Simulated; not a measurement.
# Atomic motion in the optical modes of AlN

AlN (space group P6₃/mmc, No. 194); a = 3.276 Å and c = 4.102 Å. Drawn are two of the zone-centre modes. The arrows give direction and relative size of each atom's displacement. Modes computed with LDA by linear response (a plane-wave cutoff of 420 eV and 9 × 9 × 6 k-points), at the computed lattice constants.

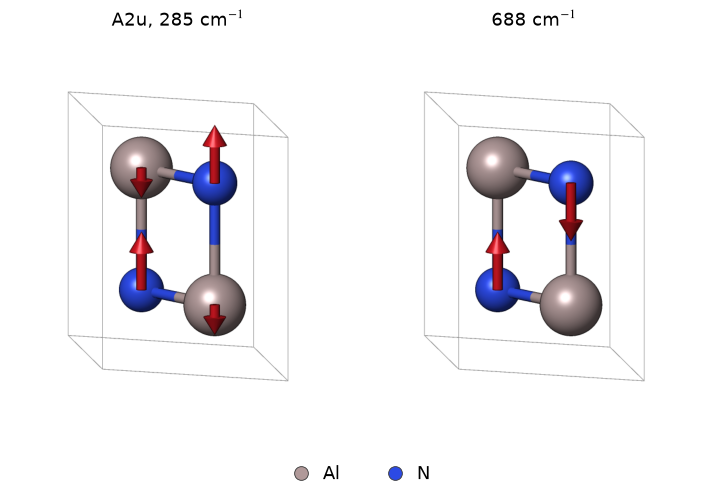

- The A2u mode at 285 cm⁻¹: N has 66 % of the kinetic energy.
- The mode at 688 cm⁻¹: N has 100 % of the kinetic energy. It absorbs no infrared light.
- For polar vibrations these are the transverse frequencies; the longitudinal partner, which the crystal's own electric field lifts, lies higher.

This is not the usual form of AlN, which has the space group P6₃mc.

Cost of the run (DFPT phonons, LDA, AlN, 4 atoms, k-mesh 9×9×6, cutoff 420 eV): 32 s of wall time on 2 threads of Arm Neoverse V2, shared host.
